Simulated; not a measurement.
# Zr4C3N: what the electrons do

Space group R-3m; the calculation finds a residual pressure of about −6 GPa at this fixed cell. The cell comes from a database of computed structures, not from a measurement.

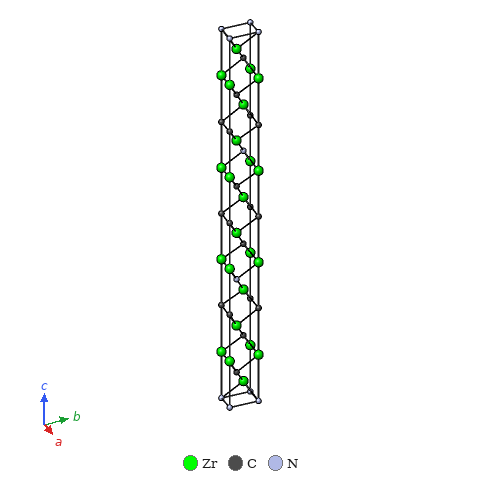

The conventional cell.

```
CELL_PARAMETERS angstrom
3.31432 0.00000 0.00000
-1.65716 2.87029 0.00000
0.00000 0.00000 32.43180
ATOMIC_POSITIONS crystal
Zr 0.00000 0.00000 0.87451
Zr 0.66667 0.33333 0.20784
Zr 0.33333 0.66667 0.54117
Zr 0.66667 0.33333 0.45883
Zr 0.33333 0.66667 0.79216
Zr 0.00000 0.00000 0.12549
Zr 0.66667 0.33333 0.70934
Zr 0.00000 0.00000 0.37601
Zr 0.33333 0.66667 0.04267
Zr 0.66667 0.33333 0.95733
Zr 0.00000 0.00000 0.62399
Zr 0.33333 0.66667 0.29066
C 0.66667 0.33333 0.58524
C 0.33333 0.66667 0.91857
C 0.00000 0.00000 0.25191
C 0.66667 0.33333 0.83333
C 0.00000 0.00000 0.50000
C 0.33333 0.66667 0.16667
C 0.00000 0.00000 0.74809
C 0.66667 0.33333 0.08143
C 0.33333 0.66667 0.41476
N 0.66667 0.33333 0.33333
N 0.33333 0.66667 0.66667
N 0.00000 0.00000 0.00000
```

All numbers below come from DFT PBEsol, scalar-relativistic, plane waves, PAW.

Core electrons are frozen (PAW), so the maps are meaningful between the atoms, not at the nuclei.

Part 1: Bonding charge

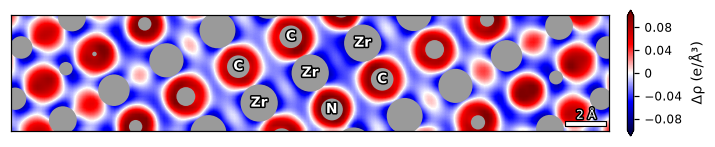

Bonding charge density, ρ(crystal) − Σ ρ(neutral atoms): a map on the (111) plane of the conventional cell, with grey discs over the atomic cores. Cores are masked to 1.0 Å (Zr), 0.6 Å (C) and 0.6 Å (N).

> Where does charge go when the atoms form this crystal?

C–Zr (2.29 Å): Δρ is +0.06 e/Å³ at the midpoint (close to a masked core, so read it with care).
N–Zr (2.36 Å): Δρ is +0.03 e/Å³ at the midpoint (close to a masked core, so read it with care).
Zr–Zr (3.29 Å): Δρ is −0.014 e/Å³ at the midpoint.
Over the whole cell, outside the masked cores, the largest gain lies at the edge of the masked core of N, and the largest loss lies at the edge of the masked core of Zr.
The rearranged charge, half the integral of |Δρ|, is about 0.25 e an atom.
Bader charges: Zr +1.84 to +1.94, C −1.93 and N −1.77 e.

Part 2: States by energy

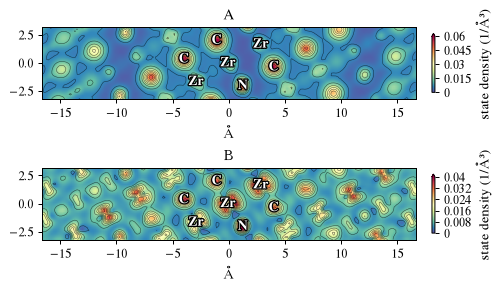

Zr4C3N: densities of the states in two energy windows, on the (111) plane of the conventional cell.

> The windows, about the Fermi level, are −4.1 to −2.0 eV and 0.0 to +1.2 eV. Which panel shows which?

Panel A: −4.1 to −2.0 eV, the middle third of the occupied valence band, mainly C 2p (45 %), Zr 4d (40 %) and N 2p (10 %).
Panel B: 0.0 to +1.2 eV, the empty states just over the Fermi level, mainly Zr 4d (70 %) and C 2p (20 %).
The characters are Löwdin shares on a minimal set of atomic orbitals.

Part 3: Change of volume

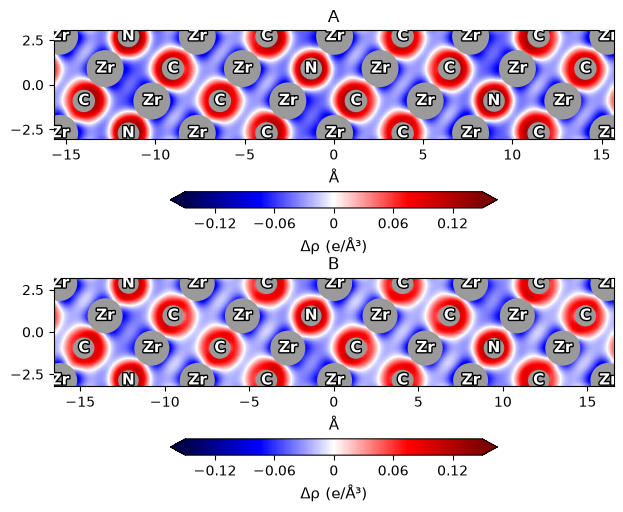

Zr4C3N: deformation density on the (110) plane of the conventional cell at two volumes, with the same fractional coordinates and one colour scale. Grey discs cover the cores.

> Which panel is the larger cell, by how much, and what changes?

B is the larger cell: A has 85 % of the volume of B. The pressure is −6 GPa in B and 44 GPa in A. Bader charges in B: Zr +1.84 to +1.94, C −1.93 and N −1.77 e; in A: Zr +1.76 to +1.88, C −1.85 and N −1.73 e. The rearranged charge is 0.25 e an atom in B and 0.25 e in A. The scaled cell isn't relaxed: forces reach 0.9 eV/Å.

Part 4: Putting it together

The two pressures give a mean stiffness −ΔP/Δln V of about 309 GPa over this range, with the atoms held at their fractional positions.

Cost: 3 timed runs behind this (inputs of 8 atoms) needed 47 s to 1.7 min of wall time each, on 2 threads of Arm Neoverse N1. Launch command: `dft run input.yaml --threads 2 --pin off --max-ram 4096MiB --backend cpu --events-out ev --progress --plain --runs-dir out`. The hosts were shared, so the times are rough. The program was a development build.
